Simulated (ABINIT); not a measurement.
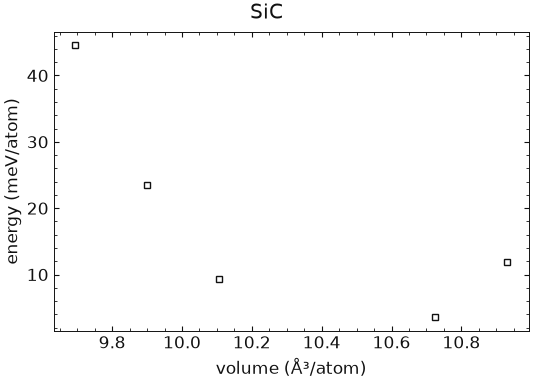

The figure shows the energy against volume for SiC, space group P6_3mc (No. 186).

Structure:
```
Si C
1.0
     3.07569    0.00000    0.00000
    -1.53785    2.66363    0.00000
     0.00000    0.00000   10.07065
Si C
4 4
Direct
  0.00000 0.00000 0.18789
  0.00000 0.00000 0.68789
  0.33333 0.66667 0.43784
  0.66667 0.33333 0.93784
  0.00000 0.00000 0.00046
  0.00000 0.00000 0.50046
  0.33333 0.66667 0.24980
  0.66667 0.33333 0.74980
```

How it was computed, with ABINIT 10.8.3: plane-wave DFT, no spin polarisation; energies at scaled volumes of the given cell, shape and fractions fixed, counted from the fit's minimum, third-order Birch-Murnaghan fit. Level: PBE.

k mesh 10×10×3; occupations Fermi–Dirac; smearing width 0.05 eV; potentials JTH PAW PBE v2.0; wave cutoff 517 eV; program settings ecut fine grid 1034.03 eV.

The points at volume 10.31 Å³/atom and 10.52 Å³/atom are left out of the plot. What values does the calculation give there?

```csv
volume (Å³/atom),energy (meV/atom)
10.31,1.89
10.52,0.10
```

Limits of the calculation: pressures at fixed basis lie under the slope of the energies; shape and atomic fractions are frozen while scaling, which makes layered, chain and framework solids too stiff.

Cost: a run of the PBE equation of state behind this (8 atoms in its input) needed 11 min of wall time on one thread of AMD EPYC 7R43 (Zen 3). Launch command: `abinit run.abi > log 2>&1`. The host was shared with other jobs, which can slow a run.
